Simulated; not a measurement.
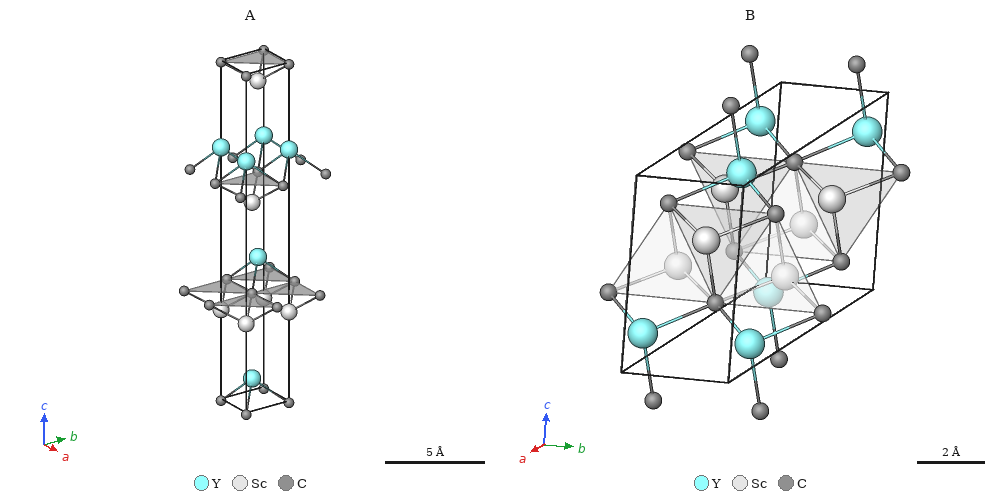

Two structures of YScC, each relaxed to rest (conventional cells in solid outline, small ones repeated, not to one scale). Method: DFT PBE, scalar-relativistic, plane waves, PAW, without spin polarisation.

What are the two structures?

Answer. A: 9 atoms a cell on a rhombohedral (trigonal R) lattice, R3m. B: 12 atoms a cell on a base-centred monoclinic lattice, C2/m.

Which form lies lower?

Answer. B is lower, by 24 meV/atom at this level of theory (energies at zero smearing). Volumes: A 20.3, B 20.4 Å³/atom.

Cost: of two timed runs behind this (PBE cell relaxation), the shorter needed 4.8 min of wall time and the longer 9.8 min, on one thread of Arm Neoverse V1. Shared hosts; development build.
